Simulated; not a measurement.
## AlHClO₂ (charge −1): geometry relaxation

System: AlHClO₂, charge −1.
Method: RKS PBE-D4/def2-SVPD.

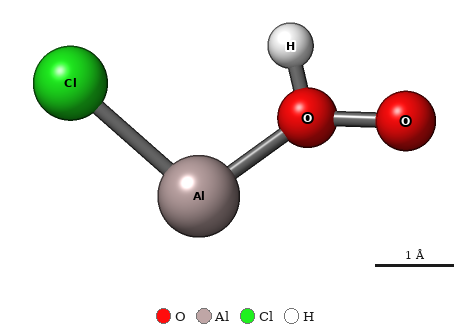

The starting structure (ball-and-stick view, seen at a tilt). Sticks mark near contacts.

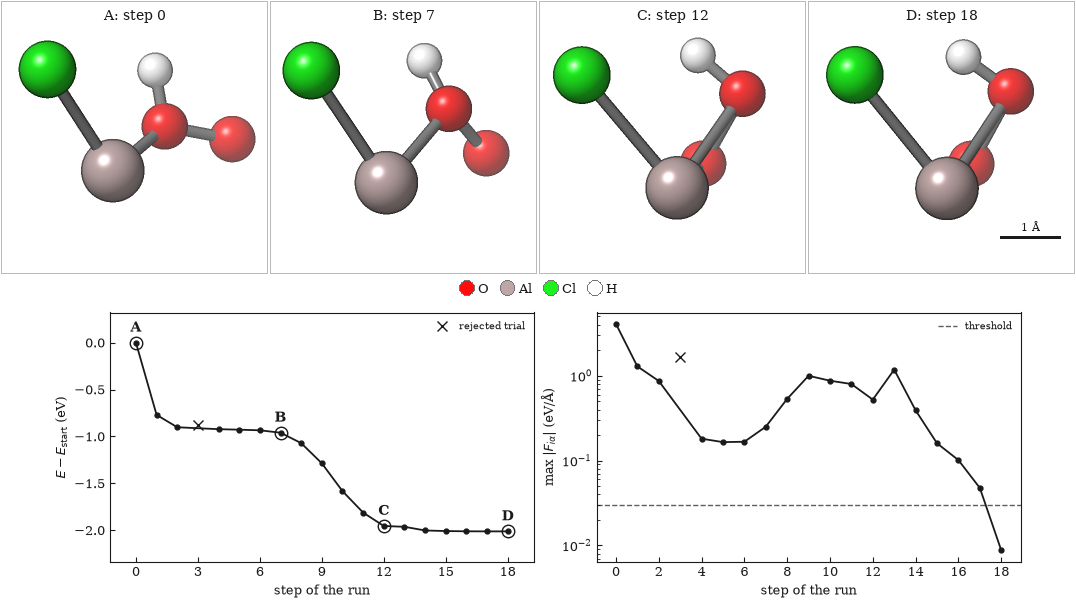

Frames of the relaxation (ball-and-stick view, seen at a tilt) above the curves, on which the letters mark them (the first geometry is step 0 here and step 1 in the log).

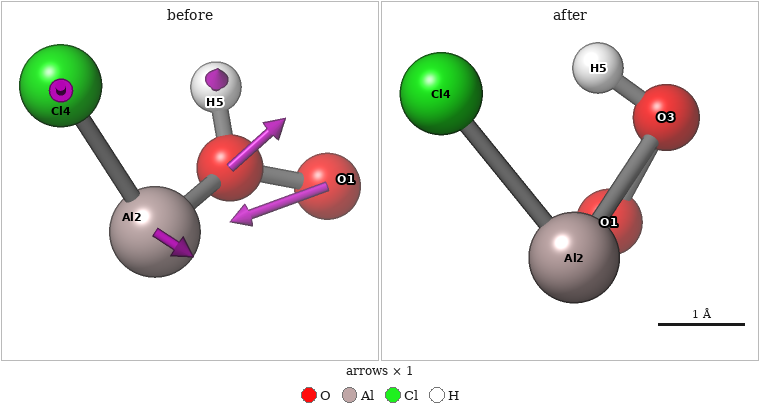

Before (left) and after (right) the relaxation, at one scale (ball-and-stick view, seen at a tilt). The pink arrows give the displacements, at true length. The atom that moves furthest after the best rigid fit is O1 (1.23 Å). Largest moves by element: O 1.23 Å, Cl 0.62 Å, Al 0.55 Å, H 0.39 Å. Among the contacts that change: O1–Al2 2.848 → 1.879 Å, Al2–O3 1.740 → 2.302 Å, Al2–Cl4 2.206 → 2.470 Å, O1–O3 1.320 → 1.500 Å. New bonds form: O1–Al2 (2.85 → 1.88 Å). Among the angles that change: O1–O3–Al2 136.7° → 54.4°, Al2–O3–H5 112.9° → 87.8°, O3–Al2–Cl4 102.6° → 78.3°. Over 18 geometry steps the energy falls by 2.012 eV. Largest force component: 4.1 eV/Å at the start, 0.0088 eV/Å at the end. The line search rejected the trial step at point 3 (counted from 0) and went back. (Atoms are counted from 1 in the order of the input.)

The input that produced these results follows, with the program's output.

Input file
```yaml
crystal:
  periodic: [false, false, false]
  atoms:
    - {symbol: O, position_ang: [2.201149, 0.187743, 1.294372]}
    - {symbol: Al, position_ang: [-0.393619, -0.353253, 0.251664]}
    - {symbol: O, position_ang: [1.280054, 0.113230, 0.351806]}
    - {symbol: Cl, position_ang: [-1.138307, 0.879007, -1.419855]}
    - {symbol: H, position_ang: [1.522958, 0.771379, -0.300683]}
basis:
  gaussian: {orbitals: def2-SVPD}
total_charge: -1
hamiltonian: {xc: pbe, dispersion: d4}
relax: {f_tol: 0.03, max_steps: 250}
```

Run as:
```bash
dft run in.yaml --threads 2 --pin off --events-out ev --progress --plain --max-ram 4352MiB
```

The program's output
```
Functional definition: PBE
  name "PBE"
  cite "Perdew, Burke & Ernzerhof, Phys. Rev. Lett. 77, 3865 (1996) doi:10.1103/PhysRevLett.77.3865"
  parent pbe
  parameter kappa = 0.804
  parameter beta = 0.06672455060314922
  exchange = pbe_x(kappa = kappa, mu = beta*pi^2/3)
  correlation = pbe_c(beta = beta)
939 factors; their error is unknown
mean field evaluation 1: about -23206.4679 eV, gradient 2.6e1 eV
mean field evaluation 2: about -23183.3339 eV, gradient 1.0e2 eV
mean field evaluation 4: about -23207.7932 eV, gradient 1.0e1 eV
mean field evaluation 8: about -23207.9871 eV, gradient 1.8e-1 eV
mean field evaluation 16: about -23207.9324 eV, gradient 2.7e-4 eV
mean field -23207.93244333 eV, -852.8757863909 hartree, gradient 2.0e-5 eV, S^2 0.000000; 0 other end points of the search recorded, 0 dependent functions left out
the calculation of the forces begins
reference -23207.93248156 eV, -852.8757877957 hartree; 24, 24 occupied and 81, 81 virtual orbitals, 939 factors
relax step   1: F+E_penalty+E_count = -23208.05235431 eV  Δ(F+E_penalty+E_count) = +0.000e0 eV  max|allowed force component| = 4.098e0 eV/Å  Δτ_max = 0.0000 Å  (29 SCF iters, accepted)
these checks for a lower state are left out or cut short: starts, cluster_reference, orbital_swaps, neighbouring_geometries, increment
939 factors; their error is unknown
mean field -23208.69959109 eV, -852.9039785511 hartree, gradient 1.2e-5 eV, S^2 0.000000; 0 other end points of the search recorded, 0 dependent functions left out
[... from here on the field's lines of each further geometry are left out, up to the last ...]
relax step   2: F+E_penalty+E_count = -23208.82192794 eV  Δ(F+E_penalty+E_count) = -7.696e-1 eV  max|allowed force component| = 1.290e0 eV/Å  Δτ_max = 0.1940 Å  (36 SCF iters, accepted)
relax step   3: F+E_penalty+E_count = -23208.95385846 eV  Δ(F+E_penalty+E_count) = -1.319e-1 eV  max|allowed force component| = 8.691e-1 eV/Å  Δτ_max = 0.1957 Å  (37 SCF iters, accepted)
relax step   4: F+E_penalty+E_count = -23208.92622674 eV  Δ(F+E_penalty+E_count) = +2.763e-2 eV  max|allowed force component| = 1.655e0 eV/Å  Δτ_max = 0.1158 Å  (36 SCF iters, rejected (line search))
relax step   5: F+E_penalty+E_count = -23208.97428978 eV  Δ(F+E_penalty+E_count) = -2.043e-2 eV  max|allowed force component| = 1.811e-1 eV/Å  Δτ_max = 0.0564 Å  (32 SCF iters, accepted)
relax step   6: F+E_penalty+E_count = -23208.97978901 eV  Δ(F+E_penalty+E_count) = -5.499e-3 eV  max|allowed force component| = 1.651e-1 eV/Å  Δτ_max = 0.0378 Å  (32 SCF iters, accepted)
relax step   7: F+E_penalty+E_count = -23208.98632096 eV  Δ(F+E_penalty+E_count) = -6.532e-3 eV  max|allowed force component| = 1.668e-1 eV/Å  Δτ_max = 0.0621 Å  (32 SCF iters, accepted)
relax step   8: F+E_penalty+E_count = -23209.01206525 eV  Δ(F+E_penalty+E_count) = -2.574e-2 eV  max|allowed force component| = 2.506e-1 eV/Å  Δτ_max = 0.1022 Å  (36 SCF iters, accepted)
relax step   9: F+E_penalty+E_count = -23209.12302884 eV  Δ(F+E_penalty+E_count) = -1.110e-1 eV  max|allowed force component| = 5.340e-1 eV/Å  Δτ_max = 0.1953 Å  (37 SCF iters, accepted)
relax step  10: F+E_penalty+E_count = -23209.33814878 eV  Δ(F+E_penalty+E_count) = -2.151e-1 eV  max|allowed force component| = 9.998e-1 eV/Å  Δτ_max = 0.1952 Å  (36 SCF iters, accepted)
relax step  11: F+E_penalty+E_count = -23209.63490867 eV  Δ(F+E_penalty+E_count) = -2.968e-1 eV  max|allowed force component| = 8.745e-1 eV/Å  Δτ_max = 0.1999 Å  (36 SCF iters, accepted)
relax step  12: F+E_penalty+E_count = -23209.86374233 eV  Δ(F+E_penalty+E_count) = -2.288e-1 eV  max|allowed force component| = 7.994e-1 eV/Å  Δτ_max = 0.1947 Å  (37 SCF iters, accepted)
relax step  13: F+E_penalty+E_count = -23210.00639188 eV  Δ(F+E_penalty+E_count) = -1.426e-1 eV  max|allowed force component| = 5.236e-1 eV/Å  Δτ_max = 0.2000 Å  (35 SCF iters, accepted)
relax step  14: F+E_penalty+E_count = -23210.01500242 eV  Δ(F+E_penalty+E_count) = -8.611e-3 eV  max|allowed force component| = 1.181e0 eV/Å  Δτ_max = 0.1681 Å  (36 SCF iters, accepted)
relax step  15: F+E_penalty+E_count = -23210.05420292 eV  Δ(F+E_penalty+E_count) = -3.920e-2 eV  max|allowed force component| = 3.910e-1 eV/Å  Δτ_max = 0.0876 Å  (30 SCF iters, accepted)
relax step  16: F+E_penalty+E_count = -23210.06037545 eV  Δ(F+E_penalty+E_count) = -6.173e-3 eV  max|allowed force component| = 1.599e-1 eV/Å  Δτ_max = 0.0538 Å  (31 SCF iters, accepted)
relax step  17: F+E_penalty+E_count = -23210.06302768 eV  Δ(F+E_penalty+E_count) = -2.652e-3 eV  max|allowed force component| = 1.013e-1 eV/Å  Δτ_max = 0.0246 Å  (32 SCF iters, accepted)
relax step  18: F+E_penalty+E_count = -23210.06392855 eV  Δ(F+E_penalty+E_count) = -9.009e-4 eV  max|allowed force component| = 4.758e-2 eV/Å  Δτ_max = 0.0160 Å  (31 SCF iters, accepted)
the calculation of the forces begins
reference -23209.93537300 eV, -852.9493926987 hartree; 24, 24 occupied and 81, 81 virtual orbitals, 939 factors
relax step  19: F+E_penalty+E_count = -23210.06400361 eV  Δ(F+E_penalty+E_count) = -7.506e-5 eV  max|allowed force component| = 8.760e-3 eV/Å  Δτ_max = 0.0043 Å  (32 SCF iters, accepted)
939 factors; their error is unknown
mean field evaluation 160: about -23209.4665 eV, gradient 1.7e1 eV
mean field -23209.93533488 eV, -852.9493912975 hartree, gradient 1.8e-5 eV, S^2 0.000000; 1 other end points of the search recorded, 0 dependent functions left out
the calculation of the forces begins
reference -23209.93537300 eV, -852.9493926987 hartree; 24, 24 occupied and 81, 81 virtual orbitals, 939 factors
Total energy: -23210.06404174 eV, -852.9541211874 hartree
Atom 0 at     1.586014    -0.519739     0.624117 Å, force     0.003472    -0.007484    -0.000814 eV/Å
Atom 1 at    -0.281680    -0.430539     0.805507 Å, force    -0.005166    -0.000157     0.002978 eV/Å
Atom 2 at     1.525537     0.978934     0.585163 Å, force    -0.000528     0.005306    -0.008760 eV/Å
Atom 3 at    -0.614094     0.455821    -1.475901 Å, force     0.001264    -0.001252    -0.001438 eV/Å
Atom 4 at     1.256459     1.113629    -0.361582 Å, force     0.000957     0.003588     0.008034 eV/Å
Dipole moment:     0.223788     0.223312    -0.198927 e Å
```

Trajectory as extended XYZ (Å, eV, eV/Å), 19 frames, from step=1 to step=19
```
5
Properties=species:S:1:pos:R:3:forces:R:3 step=1 energy=-23208.05235
O     2.2011    0.1877    1.2944    3.6469  -0.1745   4.0980
Al   -0.3936   -0.3533    0.2517   -3.0188  -2.1209   1.2694
O     1.2801    0.1132    0.3518   -0.9487   0.6486  -3.1787
Cl   -1.1383    0.8790   -1.4199    0.0963   0.7093  -0.8659
H     1.5230    0.7714   -0.3007    0.2243   0.9376  -1.3228
5
Properties=species:S:1:pos:R:3:forces:R:3 step=2 energy=-23208.82193
O     2.2870    0.1270    1.2449    1.2724  -0.2753   1.1708
Al   -0.4851   -0.4678    0.3594   -1.2899  -0.9021   0.4974
O     1.1929    0.2139    0.3639    0.0659   0.8217  -1.2023
Cl   -0.9452    0.8845   -1.4372   -0.0161   0.2350  -0.3546
H     1.4226    0.8406   -0.3536   -0.0323   0.1206  -0.1113
5
Properties=species:S:1:pos:R:3:forces:R:3 step=3 energy=-23208.95386
O     2.3851   -0.0168    1.1744   -0.4323   0.0767  -0.1690
Al   -0.5398   -0.5060    0.4120   -0.1915  -0.1160  -0.0080
O     1.1246    0.3780    0.4457    0.8691   0.3265  -0.2125
Cl   -0.8898    0.8255   -1.5138   -0.1119  -0.0022  -0.0487
H     1.3922    0.9174   -0.3410   -0.1335  -0.2851   0.4382
5
Properties=species:S:1:pos:R:3:forces:R:3 step=4 energy=-23208.92623 accepted=F
O     2.2899   -0.0695    1.2142    0.1026   0.0849  -0.2097
Al   -0.4745   -0.5284    0.4138    0.0976   0.0448   0.0296
O     1.1609    0.4635    0.4124   -0.9477  -0.9123   1.6553
Cl   -0.9175    0.8216   -1.4800   -0.1402   0.0107  -0.1283
H     1.4134    0.9109   -0.3831    0.8876   0.7720  -1.3469
5
Properties=species:S:1:pos:R:3:forces:R:3 step=5 energy=-23208.97429
O     2.3675   -0.0383    1.1892   -0.1775   0.0400  -0.0928
Al   -0.5258   -0.5040    0.4015   -0.0641  -0.0361  -0.0148
O     1.1486    0.4045    0.4507    0.1811   0.0446  -0.0020
Cl   -0.9437    0.8171   -1.5282   -0.0100  -0.0309   0.0446
H     1.4256    0.9189   -0.3360    0.0705  -0.0176   0.0651
5
Properties=species:S:1:pos:R:3:forces:R:3 step=6 energy=-23208.97979
O     2.3332   -0.0520    1.1971    0.0379  -0.0326   0.0128
Al   -0.5128   -0.5145    0.3965    0.0544   0.0270  -0.0013
O     1.1546    0.4348    0.4442   -0.1651  -0.0352   0.0600
Cl   -0.9617    0.8117   -1.5131   -0.0285  -0.0161  -0.0026
H     1.4590    0.9181   -0.3475    0.1012   0.0569  -0.0690
5
Properties=species:S:1:pos:R:3:forces:R:3 step=7 energy=-23208.98632
O     2.3036   -0.1023    1.1761    0.0880  -0.0842   0.0449
Al   -0.4899   -0.5084    0.4064    0.0448  -0.0120   0.0061
O     1.1490    0.4857    0.4570   -0.1668   0.0816   0.0470
Cl   -0.9669    0.7829   -1.5191   -0.0392   0.0008  -0.0288
H     1.4765    0.9403   -0.3430    0.0731   0.0138  -0.0693
5
Properties=species:S:1:pos:R:3:forces:R:3 step=8 energy=-23209.01206
O     2.2282   -0.1713    1.1781    0.0446  -0.1751  -0.0075
Al   -0.4417   -0.5138    0.3964    0.2218  -0.0029   0.1000
O     1.1607    0.5847    0.4676   -0.2255   0.2506  -0.0509
Cl   -1.0243    0.7491   -1.5098   -0.0215   0.0301  -0.1006
H     1.5492    0.9494   -0.3551   -0.0195  -0.1027   0.0590
5
Properties=species:S:1:pos:R:3:forces:R:3 step=9 energy=-23209.12303
O     2.0764   -0.2917    1.1546   -0.5340   0.0793  -0.4720
Al   -0.3507   -0.5204    0.4180    0.5286   0.0155   0.2926
O     1.1891    0.7483    0.4769    0.1110   0.1030   0.1489
Cl   -1.0634    0.6968   -1.4905   -0.0040   0.0366  -0.2079
H     1.6208    0.9653   -0.3817   -0.1015  -0.2344   0.2384
5
Properties=species:S:1:pos:R:3:forces:R:3 step=10 energy=-23209.33815
O     1.9164   -0.3895    1.1003   -0.9998   0.5976  -0.8928
Al   -0.2472   -0.5089    0.4728    0.5076  -0.1608   0.4911
O     1.2311    0.8754    0.4891    0.3838  -0.2693   0.5711
Cl   -1.0603    0.6554   -1.4833    0.1012   0.0147  -0.2156
H     1.6322    0.9657   -0.4017    0.0072  -0.1822   0.0462
5
Properties=species:S:1:pos:R:3:forces:R:3 step=11 energy=-23209.63491
O     1.7705   -0.4562    0.9812   -0.7953   0.8745  -0.8238
Al   -0.1881   -0.5057    0.5924    0.1003  -0.2196   0.3710
O     1.2753    0.9624    0.5099    0.5929  -0.4561   0.6833
Cl   -0.9579    0.6181   -1.4824    0.1784  -0.0881  -0.1457
H     1.5725    0.9795   -0.4238   -0.0762  -0.1106  -0.0848
5
Properties=species:S:1:pos:R:3:forces:R:3 step=12 energy=-23209.86374
O     1.6584   -0.4730    0.8229    0.2081   0.3834  -0.1832
Al   -0.1924   -0.5104    0.7085   -0.6811  -0.0395   0.0388
O     1.3706    1.0198    0.5743    0.5485  -0.4887  -0.7619
Cl   -0.8451    0.5681   -1.5050    0.2752  -0.1843   0.1069
H     1.4807    0.9936   -0.4233   -0.3507   0.3290   0.7994
5
Properties=species:S:1:pos:R:3:forces:R:3 step=13 energy=-23210.00639
O     1.6255   -0.5301    0.6340   -0.1595   0.4654   0.0641
Al   -0.2596   -0.4165    0.7981   -0.0665   0.0182  -0.1437
O     1.4236    0.9921    0.6209    0.3304  -0.5236  -0.4032
Cl   -0.7276    0.4494   -1.5091    0.1421  -0.0791   0.1504
H     1.4104    1.1033   -0.3666   -0.2464   0.1191   0.3324
5
Properties=species:S:1:pos:R:3:forces:R:3 step=14 energy=-23210.01500
O     1.5813   -0.5697    0.5300    0.1181   0.5679   0.2324
Al   -0.2582   -0.3394    0.8410   -0.1613  -0.1061  -0.0443
O     1.4975    0.9621    0.6426   -0.1829  -0.4248  -1.1807
Cl   -0.6031    0.3902   -1.5069    0.0225   0.1009   0.0796
H     1.2547    1.1548   -0.3294    0.2037  -0.1380   0.9131
5
Properties=species:S:1:pos:R:3:forces:R:3 step=15 energy=-23210.05420
O     1.6156   -0.5459    0.6070   -0.2030   0.3910   0.0417
Al   -0.2645   -0.3914    0.8248    0.1334  -0.0457  -0.0144
O     1.4846    0.9719    0.5962    0.0100  -0.3498  -0.2885
Cl   -0.5917    0.4651   -1.4858   -0.0136  -0.0069  -0.0124
H     1.2282    1.0983   -0.3649    0.0733   0.0114   0.2736
5
Properties=species:S:1:pos:R:3:forces:R:3 step=16 energy=-23210.06038
O     1.5821   -0.5213    0.6344    0.0516  -0.0054  -0.1001
Al   -0.2797   -0.4414    0.8123   -0.0647   0.0338  -0.0321
O     1.5163    0.9731    0.5753    0.0796   0.1517   0.1521
Cl   -0.6077    0.4635   -1.4720   -0.0279  -0.0203  -0.0136
H     1.2612    1.1243   -0.3727   -0.0386  -0.1599  -0.0064
5
Properties=species:S:1:pos:R:3:forces:R:3 step=17 energy=-23210.06303
O     1.5881   -0.5191    0.6107    0.0148  -0.1013   0.0636
Al   -0.2800   -0.4207    0.8088   -0.0017  -0.0070  -0.0055
O     1.5157    0.9770    0.5937   -0.0048   0.0287  -0.0901
Cl   -0.6159    0.4495   -1.4779    0.0034   0.0044   0.0012
H     1.2643    1.1113   -0.3579   -0.0117   0.0752   0.0308
5
Properties=species:S:1:pos:R:3:forces:R:3 step=18 energy=-23210.06393
O     1.5849   -0.5217    0.6224   -0.0080   0.0476  -0.0047
Al   -0.2832   -0.4297    0.8058    0.0082   0.0002  -0.0019
O     1.5290    0.9796    0.5852    0.0003  -0.0425   0.0262
Cl   -0.6143    0.4528   -1.4768    0.0012   0.0023   0.0043
H     1.2557    1.1171   -0.3592   -0.0017  -0.0076  -0.0238
5
Properties=species:S:1:pos:R:3:forces:R:3 step=19 energy=-23210.06400
O     1.5860   -0.5197    0.6241    0.0035  -0.0075  -0.0008
Al   -0.2817   -0.4305    0.8055   -0.0052  -0.0002   0.0030
O     1.5255    0.9789    0.5852   -0.0005   0.0053  -0.0088
Cl   -0.6141    0.4558   -1.4759    0.0013  -0.0013  -0.0014
H     1.2565    1.1136   -0.3616    0.0010   0.0036   0.0080
```

Key numbers

```csv
quantity,value
outcome,converged
total energy,−23210.0640 eV
mean-field energy,−23209.9354 eV
dispersion energy,−0.1287 eV
SCF solution under orbital rotations,stable
largest force (length of the vector) at the end,0.010 eV/Å
hardware,"2 threads of Arm Neoverse V2, 23 GiB of memory available, shared host"
wall time,32 s (CPU time 61 s)
peak memory,0.41 GiB
```
